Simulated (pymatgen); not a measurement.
# X-ray and neutron powder patterns of Na₂Ti₂O₅

Na₂Ti₂O₅, monoclinic, space group C2/m (No. 12); a = 11.758 Å, b = 3.649 Å, c = 5.732 Å and β = 99.1° (computed by DFT). Both patterns were computed from this one structure by kinematic theory, for Cu Kα₁ radiation (1.5406 Å) and neutrons of 1.1545 Å (nuclear scattering alone). The axis d doesn’t depend on the wavelength, so lines of the same planes stand at the same place.

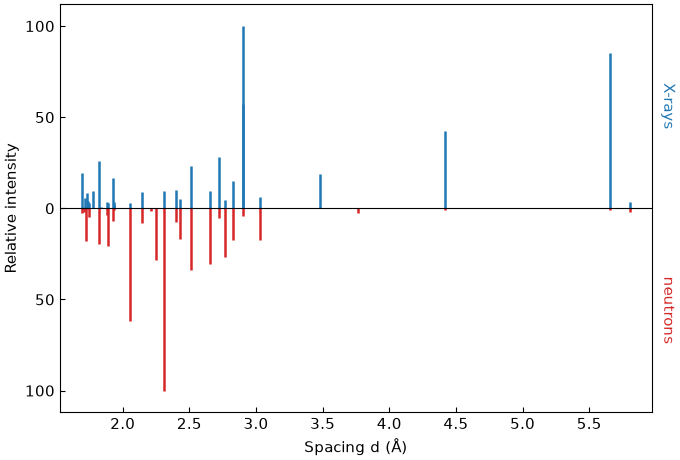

In the range that both cover, (111) (d = 2.904 Å) is the strongest line with X-rays and (311) (d = 2.308 Å) with neutrons. (311) goes from 10 % with X-rays to 100 % with neutrons. (001) goes from 85 % with X-rays to 1 % with neutrons. X-rays scatter from electrons, so Ti with 22 of them outweighs O with 8, and the atoms' scattering falls off towards small d. Neutrons scatter from nuclei, without such a fall-off, and with scattering lengths that have nothing to do with the number of electrons: −3.4 fm for Ti, 3.6 fm for Na and 5.8 fm for O. The negative sign of Ti means a phase opposite to that of the other nuclei. The X-ray pattern was computed with B factors of 1.6 to 1.8 Å², the neutron pattern with B factors of 0.8 to 1.1 Å². Both patterns are scaled to their strongest line in the range shown; lines under about 0.5 % are missing. The structure is taken as given: this run doesn't tell whether it is the form that the compound takes at room conditions.

Measured cost of the runs behind these results (pymatgen, Na2Ti2O5), all on 1 thread of Arm Neoverse V1, shared host:

| run | wall time |
| --- | --- |
| X-ray powder pattern | 1.8 s |
| neutron powder pattern | 1.6 s |
